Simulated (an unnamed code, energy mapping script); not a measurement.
# CrI2 monolayer: exchange couplings from total energies, part 2 of 3

How strongly do the moments of CrI2 monolayer couple under r²SCAN+U (2.27 eV)? The plan is to run several orders and fit a Heisenberg model.

r²SCAN with U = 2.27 eV on Cr d, ortho-atomic projectors; plane waves, U on orthogonalised atomic orbitals unless named otherwise, collinear spin, no spin–orbit coupling.

So far. Step 3 (Run 1 (parallel; cell A, 6 atoms)): The run ends ferromagnetic.

## Step 4: Compensated +− start in cell A (6 atoms)

This order reverses 4 of the 6 neighbours at 4.10 Å and 4 of the 6 neighbours at 7.10 Å, counted for an average magnetic atom.

File input.yaml:

```yaml
crystal:
  lattice:
    - [4.101191736, 0.0, 0.0]
    - [-4.101191736, 7.103472458, 0.0]
    - [0.0, 0.0, 18.25888]
  atoms:
    - { symbol: Cr, position: [0.666667, 0.1666665, 0.500291], spin: 3.0 }
    - { symbol: Cr, position: [0.666667, 0.6666665, 0.500291], spin: -3.0 }
    - { symbol: I, position: [3.33e-07, 0.499999834, 0.410759] }
    - { symbol: I, position: [3.33e-07, 0.999999834, 0.410759] }
    - { symbol: I, position: [0.333333667, 0.333333166, 0.589241] }
    - { symbol: I, position: [0.333333667, 0.833333166, 0.589241] }
magnetization:
  spin_polarized: true
kpoints:
  mp_grid: { grid: [8, 4, 1] }
hamiltonian:
  xc: r2scan
  hubbard:
    sites:
      - { species: Cr, l: d, u_eff: 2.27 }
      - { site: 0, l: d, u_eff: 2.27, starting_ns: [{ spin: up, occupation_matrix: cr1_major }, { spin: down, occupation_matrix: cr1_minor }] }
      - { site: 1, l: d, u_eff: 2.27, starting_ns: [{ spin: up, occupation_matrix: cr1_minor }, { spin: down, occupation_matrix: cr1_major }] }
    projectors: ortho-atomic
    occupation_matrices:
      cr1_major:
        matrix:
          - [0.993, 0.0, 0.0, 0.0, 0.0]
          - [0.0, 0.99, 0.0, 0.0, 0.003]
          - [0.0, 0.0, 0.56, 0.293, 0.0]
          - [0.0, 0.0, 0.293, 0.795, 0.0]
          - [0.0, 0.003, 0.0, 0.0, 0.992]
      cr1_minor:
        matrix:
          - [0.027, 0.0, 0.0, 0.0, 0.0]
          - [0.0, 0.079, 0.0, 0.0, -0.037]
          - [0.0, 0.0, 0.099, -0.051, 0.0]
          - [0.0, 0.0, -0.051, 0.064, 0.0]
          - [0.0, -0.037, 0.0, 0.0, 0.056]
scf:
  occupations: { method: fermi_dirac, width: 0.03 }
output:
  eigenvalues: true
  write_density: true
  write_potential: true
  elf: true
  volumetric_format: npy
```

Launch:

```console
$ dft run input.yaml --threads 4 --pin off --max-ram 8192MiB --backend cpu --events-out ev --progress --plain --runs-dir out
```

Numbers of over 12 decimals in the logs are rounded to 6 here.

What it wrote:

```text
[...]
Crystal: 6 atoms, lattice volume = 531.931 Å³
Basis set: ecut = 500 eV, 13501 PW (Γ), exchange–correlation on 120×240×540 points (64 copies of the dense FFT grid, shifted against one another)
Bands: 62, of which v1, the nominal top of the filled ones, is band 48 counted from 1 (47 counted from 0)
Symmetry: 2 space group operations
[...]
k-points: 13 of 32 (time reversal used)
[...]
Starting moments: Σ|m| = 6 μB on 2 of 6 sites
Starting magnetic order: antiferromagnet; a translation exchanges its spin sublattices: spin-degenerate at every k-point
[...]
SCF iter   1: F=—  HF=-36878.563213 eV  |F-HF|=—  |Δ(HF+E_count)|=         —  Δρ=2.02e-2 (↑2.02e-2 ↓2.02e-2)  dr2=6.38e0  dr2_τ=7.73e-2  dr2_m=8.22e-1  M=0.000 μB ∫|m|=8.015 μB  β_m=1.00  ethr=3.10e-3  ⟨swp⟩=8.5  Hψ=3716  notcnv=0  defer=36
[...]
SCF iter  14: F=-36879.423861 eV  HF=-36879.423860 eV  |F-HF|=7.64e-8  |Δ(HF+E_count)|=   4.37e-7  Δρ=2.39e-6 (↑2.39e-6 ↓2.39e-6)  dr2=1.75e-8  dr2_τ=1.01e-9  dr2_m=1.93e-8  M=0.000 μB ∫|m|=8.611 μB  ethr=3.65e-11  ⟨swp⟩=6.3  Hψ=2654  notcnv=0
SCF 1 converged in 14 iterations: F = -36879.423861 eV  dr2 = 1.75e-8
[...]
SCF converged after 14 iterations
Magnetization: 0.0000 μB (48.0000 up, 48.0000 down)
Absolute magnetization: 8.6130 μB (∫|ρ↑−ρ↓|, with the PAW one-centre terms)
[...]
Per-site moments (μB) at R_I (Å): [(3.797621, 1.184412), (-3.797621, 1.184412), (-0.038973, 1.186897), (0.038973, 1.186897), (0.038563, 1.184412), (-0.038563, 1.184412)]
Free energy (F): -36879.423861 eV
[...]
Internal energy: -36879.423856 eV  (E = F + TS)
E sigma→0 (E₀):  -36879.423858 eV
Entropy (-TS):   -0.000004 eV (-0.001 meV/atom)
Fermi energy:    -0.425570 eV
[...]
--- Specified on-site occupations, and those of the state reported ---
  electrons in the specified blocks: 9.3100 specified, 9.3204 found
[...]
--- Band table (eV; the first three rows and the last of 26) ---
  k-point 0 ↑: bands = [... 44 lower, -2.4826, -2.0401, -1.9829, -0.7783, 0.2863, 2.5764, 2.6717, 3.1581, ... 10 higher]
  k-point 1 ↑: bands = [... 44 lower, -2.5035, -2.4914, -2.1276, -0.7488, 0.0790, 2.6178, 2.8181, 3.2121, ... 10 higher]
  k-point 2 ↑: bands = [... 44 lower, -2.6086, -2.4488, -2.3599, -0.7225, -0.0976, 2.5676, 2.8660, 3.4131, ... 10 higher]
  k-point 12 ↓: bands = [... 44 lower, -2.8304, -2.7923, -2.7898, -0.9177, -0.1411, 2.5740, 3.1104, 3.2003, ... 10 higher]
Occupation matrices written to <dir>
```

It took 54 s on 4 threads of Arm Neoverse V1, shared host; peak memory 2.8 GiB; 3.5 min of CPU time.

Spin moment in the sphere by atom:

| atom | spin moment in the sphere (μB) |
| --- | --- |
| Cr1 | 3.80 |
| Cr2 | -3.80 |
| I3 | -0.04 |
| I4 | 0.04 |
| I5 | 0.04 |
| I6 | -0.04 |

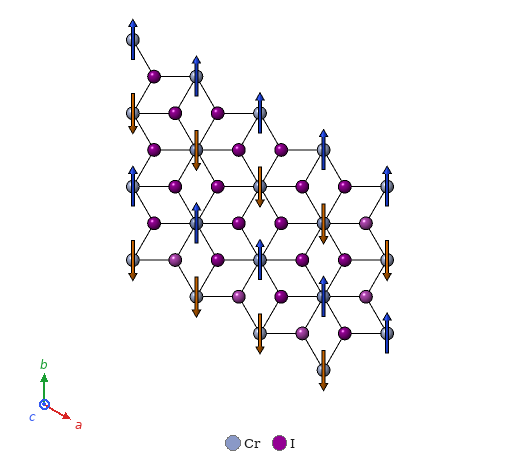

Spin moment in the sphere as arrows, the longest 3.80 μB. Up and down stand for the sign. Arrows give size and sign along the axis of quantisation, drawn up and down the page. The two directions have two colours. 3×1×1 cells are drawn. Some periodic images of atoms are drawn too.

The run ends antiferromagnetic, 0.40 meV a magnetic atom above the parallel order of its cell.

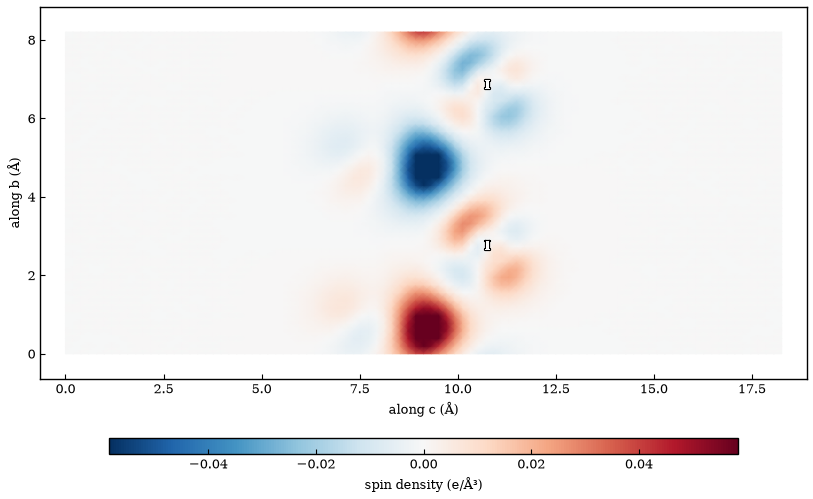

Spin density in the cb plane at fractional x = 0.333, with atoms of I within 0.2 Å of it.

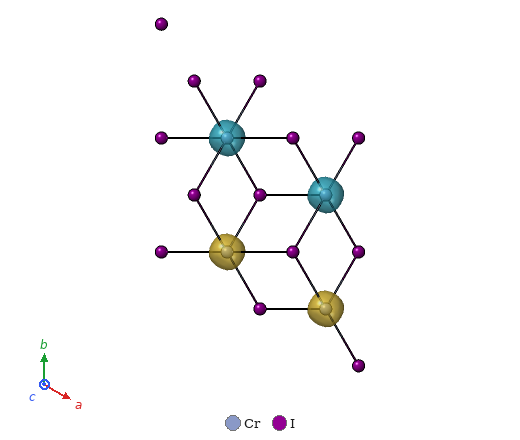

Surfaces of spin density = ±0.98 e/Å³, which hold about 50 % of the integral of its size. The two colours are the two signs. 2×1×1 cells are drawn. Bonds to atoms that aren't drawn are left out.

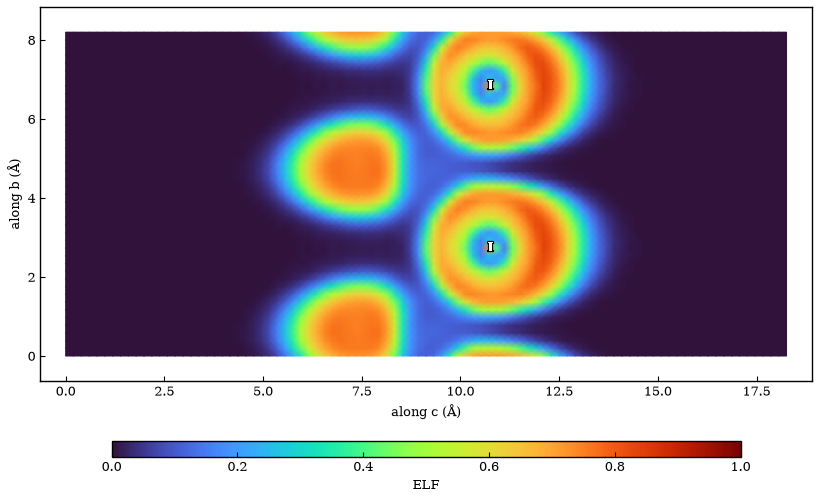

ELF in the cb plane at fractional x = 0.333, with atoms of I within 0.2 Å of it. It is the smooth field of the valence electrons, not physical close to the nuclei.

## Step 5: Parallel start in cell B (9 atoms)

The parallel order again, as the reference for this cell.

File input.yaml:

```yaml
crystal:
  lattice:
    - [0.0, 7.103472458, 0.0]
    - [-6.151787604, 10.655208687, 0.0]
    - [0.0, 0.0, 18.25888]
  atoms:
    - { symbol: Cr, position: [0.666667, 0.666666333, 0.500291], spin: 3.0 }
    - { symbol: Cr, position: [0.666667, 0.999999667, 0.500291], spin: 3.0 }
    - { symbol: Cr, position: [0.666667, 0.333333, 0.500291], spin: 3.0 }
    - { symbol: I, position: [3.33e-07, 0.333333, 0.410759] }
    - { symbol: I, position: [3.33e-07, 0.666666334, 0.410759] }
    - { symbol: I, position: [3.33e-07, 0.999999667, 0.410759] }
    - { symbol: I, position: [0.333333667, 0.999999666, 0.589241] }
    - { symbol: I, position: [0.333333667, 0.333333, 0.589241] }
    - { symbol: I, position: [0.333333667, 0.666666333, 0.589241] }
magnetization:
  spin_polarized: true
kpoints:
  mp_grid: { grid: [7, 7, 1] }
hamiltonian:
  xc: r2scan
  hubbard:
    sites:
      - { species: Cr, l: d, u_eff: 2.27 }
      - { site: 0, l: d, u_eff: 2.27, starting_ns: [{ spin: up, occupation_matrix: cr1_major }, { spin: down, occupation_matrix: cr1_minor }] }
      - { site: 1, l: d, u_eff: 2.27, starting_ns: [{ spin: up, occupation_matrix: cr1_major }, { spin: down, occupation_matrix: cr1_minor }] }
      - { site: 2, l: d, u_eff: 2.27, starting_ns: [{ spin: up, occupation_matrix: cr1_major }, { spin: down, occupation_matrix: cr1_minor }] }
    projectors: ortho-atomic
    occupation_matrices:
      cr1_major:
        matrix:
          - [0.993, 0.0, 0.0, 0.0, 0.0]
          - [0.0, 0.99, 0.0, 0.0, 0.003]
          - [0.0, 0.0, 0.56, 0.293, 0.0]
          - [0.0, 0.0, 0.293, 0.795, 0.0]
          - [0.0, 0.003, 0.0, 0.0, 0.992]
      cr1_minor:
        matrix:
          - [0.027, 0.0, 0.0, 0.0, 0.0]
          - [0.0, 0.079, 0.0, 0.0, -0.037]
          - [0.0, 0.0, 0.099, -0.051, 0.0]
          - [0.0, 0.0, -0.051, 0.064, 0.0]
          - [0.0, -0.037, 0.0, 0.0, 0.056]
scf:
  occupations: { method: fermi_dirac, width: 0.03 }
output:
  eigenvalues: true
```

What it wrote:

```text
Warning: crystal.symmetry: narrowed to the stabiliser of the occupation matrices — unitary ops 18 → 6; lowered by the specified shells (site 0, l: d), (site 1, l: d), (site 2, l: d); largest admitted image defect 4.4e-16, smallest excluded 3.2e-1 — at a splitting's scale: the group the occupation matrices' own texture admits
[...]
Crystal: 9 atoms, lattice volume = 797.896 Å³
[...]
k-point 1 ↑: bands = [... 68 lower, -2.9821, -2.9695, -2.7749, -2.6527, -2.6000, -2.0795, -2.0597, -1.2281, ... 16 higher]
  k-point 2 ↑: bands = [... 68 lower, -3.2646, -2.7689, -2.7629, -2.6390, -2.5410, -2.2474, -2.2338, -1.0886, ... 16 higher]
  k-point 15 ↓: bands = [... 68 lower, 2.7418, 2.8805, 2.8892, 2.9997, 3.2641, 3.4603, 3.5406, 3.6396, ... 16 higher]
Occupation matrices written to <dir>
[key lines of the parts left out:]
SCF converged after 14 iterations
Magnetization: 12.0000 μB (78.0000 up, 66.0000 down)
Free energy (F): -55319.137263 eV
Fermi energy:    -0.362509 eV
```

It took 3.9 min on 4 threads; peak memory 5.8 GiB.

The run ends ferromagnetic. For each magnetic atom its energy differs from the parallel run of the first cell by -0.08 meV, an error that one common reference would have brought in.

## Step 6: Order 4: uncompensated ++−, cell B of 9 atoms

This order reverses 4 of the 6 neighbours at 4.10 Å and 0 of the 6 neighbours at 7.10 Å, counted for an average magnetic atom.

input.yaml, as its differences from that of step 5:

```diff
@@ -8,3 +8,3 @@
     - { symbol: Cr, position: [0.666667, 0.999999667, 0.500291], spin: 3.0 }
-    - { symbol: Cr, position: [0.666667, 0.333333, 0.500291], spin: 3.0 }
+    - { symbol: Cr, position: [0.666667, 0.333333, 0.500291], spin: -3.0 }
     - { symbol: I, position: [3.33e-07, 0.333333, 0.410759] }
@@ -26,3 +26,3 @@
       - { site: 1, l: d, u_eff: 2.27, starting_ns: [{ spin: up, occupation_matrix: cr1_major }, { spin: down, occupation_matrix: cr1_minor }] }
-      - { site: 2, l: d, u_eff: 2.27, starting_ns: [{ spin: up, occupation_matrix: cr1_major }, { spin: down, occupation_matrix: cr1_minor }] }
+      - { site: 2, l: d, u_eff: 2.27, starting_ns: [{ spin: up, occupation_matrix: cr1_minor }, { spin: down, occupation_matrix: cr1_major }] }
     projectors: ortho-atomic
```

What it wrote:

```text
[...]
Crystal: 9 atoms, lattice volume = 797.896 Å³
Basis set: ecut = 500 eV, 20209 PW (Γ), exchange–correlation on 216×360×540 points (64 copies of the dense FFT grid, shifted against one another)
Bands: 92, of which v1, the nominal top of the filled ones, is band 72 counted from 1 (71 counted from 0)
Symmetry: 2 space group operations
[...]
k-point 1 ↑: bands = [... 68 lower, -2.6507, -2.6362, -2.1375, -2.0923, -1.1440, -0.8839, -0.0078, 0.2302, ... 16 higher]
  k-point 2 ↑: bands = [... 68 lower, -2.6341, -2.5432, -2.3478, -2.2952, -1.1104, -0.9700, -0.0470, 0.2111, ... 16 higher]
  k-point 15 ↓: bands = [... 68 lower, -2.3592, -1.0071, 0.0782, 2.5983, 2.7413, 2.8327, 2.9324, 3.1061, ... 16 higher]
Occupation matrices written to <dir>
[key lines of the parts left out:]
SCF converged after 15 iterations
Magnetization: 4.0000 μB (74.0000 up, 70.0000 down)
Free energy (F): -55319.100669 eV
Fermi energy:    -0.420969 eV
```

Run time: 4.4 min. Hardware: 4 threads; peak memory 5.8 GiB; 17 min of CPU time.

The run ends ferrimagnetic, 12.19 meV a magnetic atom above the parallel order of its cell.

## Step 7: Parallel start in cell C (9 atoms)

A new cell needs its own zero of energy.

This run holds the same structure in another cell (a 7.103 → 4.101 Å, γ 30.0 → 120.0°).

File input.yaml:

```yaml
crystal:
  lattice:
    - [4.101191736, 0.0, 0.0]
    - [-6.151787604, 10.655208687, 0.0]
    - [0.0, 0.0, 18.25888]
  atoms:
    - { symbol: Cr, position: [0.666667, 0.111111, 0.500291], spin: 3.0 }
    - { symbol: Cr, position: [0.666667, 0.444444333, 0.500291], spin: 3.0 }
    - { symbol: Cr, position: [0.666667, 0.777777667, 0.500291], spin: 3.0 }
    - { symbol: I, position: [3.33e-07, 0.333333222, 0.410759] }
    - { symbol: I, position: [3.33e-07, 0.666666556, 0.410759] }
    - { symbol: I, position: [3.33e-07, 0.999999889, 0.410759] }
    - { symbol: I, position: [0.333333667, 0.222222111, 0.589241] }
    - { symbol: I, position: [0.333333667, 0.555555444, 0.589241] }
    - { symbol: I, position: [0.333333667, 0.888888778, 0.589241] }
magnetization:
  spin_polarized: true
kpoints:
  mp_grid: { grid: [9, 3, 1] }
hamiltonian:
  xc: r2scan
  hubbard:
    sites:
      - { species: Cr, l: d, u_eff: 2.27 }
      - { site: 0, l: d, u_eff: 2.27, starting_ns: [{ spin: up, occupation_matrix: cr1_major }, { spin: down, occupation_matrix: cr1_minor }] }
      - { site: 1, l: d, u_eff: 2.27, starting_ns: [{ spin: up, occupation_matrix: cr1_major }, { spin: down, occupation_matrix: cr1_minor }] }
      - { site: 2, l: d, u_eff: 2.27, starting_ns: [{ spin: up, occupation_matrix: cr1_major }, { spin: down, occupation_matrix: cr1_minor }] }
    projectors: ortho-atomic
    occupation_matrices:
      cr1_major:
        matrix:
          - [0.993, 0.0, 0.0, 0.0, 0.0]
          - [0.0, 0.99, 0.0, 0.0, 0.003]
          - [0.0, 0.0, 0.56, 0.293, 0.0]
          - [0.0, 0.0, 0.293, 0.795, 0.0]
          - [0.0, 0.003, 0.0, 0.0, 0.992]
      cr1_minor:
        matrix:
          - [0.027, 0.0, 0.0, 0.0, 0.0]
          - [0.0, 0.079, 0.0, 0.0, -0.037]
          - [0.0, 0.0, 0.099, -0.051, 0.0]
          - [0.0, 0.0, -0.051, 0.064, 0.0]
          - [0.0, -0.037, 0.0, 0.0, 0.056]
scf:
  occupations: { method: fermi_dirac, width: 0.03 }
output:
  eigenvalues: true
```

What it wrote:

```text
[...]
Crystal: 9 atoms, lattice volume = 797.896 Å³
Basis set: ecut = 500 eV, 20295 PW (Γ), exchange–correlation on 120×360×540 points (64 copies of the dense FFT grid, shifted against one another)
Bands: 92, of which v1, the nominal top of the filled ones, is band 72 counted from 1 (71 counted from 0)
Symmetry: 6 space group operations
[...]
k-point 1 ↑: bands = [... 68 lower, -2.8152, -2.7134, -2.5916, -2.5816, -2.3167, -2.3094, -2.0528, -0.7313, ... 16 higher]
  k-point 2 ↑: bands = [... 68 lower, -2.8865, -2.7964, -2.6017, -2.5907, -2.3863, -2.2229, -2.0356, -0.9712, ... 16 higher]
  k-point 9 ↓: bands = [... 68 lower, 2.5759, 2.8225, 2.8225, 3.0963, 3.1236, 3.4920, 3.4920, 3.9406, ... 16 higher]
Occupation matrices written to <dir>
[key lines of the parts left out:]
SCF converged after 14 iterations
Magnetization: 12.0000 μB (78.0000 up, 66.0000 down)
Free energy (F): -55319.137224 eV
Fermi energy:    -0.357243 eV
```

Run time: 2.3 min. Hardware: 4 threads; peak memory 4.1 GiB; 8.6 min of CPU time.

The run ends ferromagnetic. For each magnetic atom its energy differs from the parallel run of the first cell by -0.06 meV, an error that one common reference would have brought in.

## Step 8: Uncompensated ++− start in cell C (9 atoms)

This order reverses 2.67 of the 6 neighbours at 4.10 Å and 4 of the 6 neighbours at 7.10 Å, counted for an average magnetic atom.

input.yaml, as its differences from that of step 7:

```diff
@@ -8,3 +8,3 @@
     - { symbol: Cr, position: [0.666667, 0.444444333, 0.500291], spin: 3.0 }
-    - { symbol: Cr, position: [0.666667, 0.777777667, 0.500291], spin: 3.0 }
+    - { symbol: Cr, position: [0.666667, 0.777777667, 0.500291], spin: -3.0 }
     - { symbol: I, position: [3.33e-07, 0.333333222, 0.410759] }
@@ -26,3 +26,3 @@
       - { site: 1, l: d, u_eff: 2.27, starting_ns: [{ spin: up, occupation_matrix: cr1_major }, { spin: down, occupation_matrix: cr1_minor }] }
-      - { site: 2, l: d, u_eff: 2.27, starting_ns: [{ spin: up, occupation_matrix: cr1_major }, { spin: down, occupation_matrix: cr1_minor }] }
+      - { site: 2, l: d, u_eff: 2.27, starting_ns: [{ spin: up, occupation_matrix: cr1_minor }, { spin: down, occupation_matrix: cr1_major }] }
     projectors: ortho-atomic
```

What it wrote:

```text
[...]
Crystal: 9 atoms, lattice volume = 797.896 Å³
Basis set: ecut = 500 eV, 20295 PW (Γ), exchange–correlation on 120×360×540 points (64 copies of the dense FFT grid, shifted against one another)
Bands: 92, of which v1, the nominal top of the filled ones, is band 72 counted from 1 (71 counted from 0)
Symmetry: 2 space group operations
[...]
k-point 1 ↑: bands = [... 68 lower, -2.5761, -2.3784, -2.3448, -2.0729, -0.7587, -0.6664, -0.0322, 0.1587, ... 16 higher]
  k-point 2 ↑: bands = [... 68 lower, -2.5841, -2.4402, -2.2968, -2.0772, -0.9795, -0.9449, 0.0729, 0.2093, ... 16 higher]
  k-point 9 ↓: bands = [... 68 lower, -2.7411, -0.9795, 0.0415, 2.5766, 2.6757, 2.7445, 2.8321, 3.0411, ... 16 higher]
Occupation matrices written to <dir>
[key lines of the parts left out:]
SCF converged after 15 iterations
Magnetization: 4.0000 μB (74.0000 up, 70.0000 down)
Free energy (F): -55319.129281 eV
Fermi energy:    -0.369546 eV
```

It took 2.4 min on 4 threads; peak memory 4.1 GiB; 9.3 min of CPU time.

The run ends ferrimagnetic, 2.64 meV a magnetic atom above the parallel order of its cell.

(Part 2 of 3 ends here.)

[Logs and program files are shortened in this print: banners, set-up blocks, solver, clock and traceback lines can be left out without a mark of their own.]

[Logs are printed without paths, hosts, clocks, repeated set-up lines and the standing remarks that a program may print on its own settings, such as how far it seeks lower states.]

[Hosts, paths, dates, database ids (printed as entryN), source tags and the programs' standing remarks are cut or masked in the printed files.]

[Where a cell is said to come from a database of computed structures, the database is the Materials Project.]
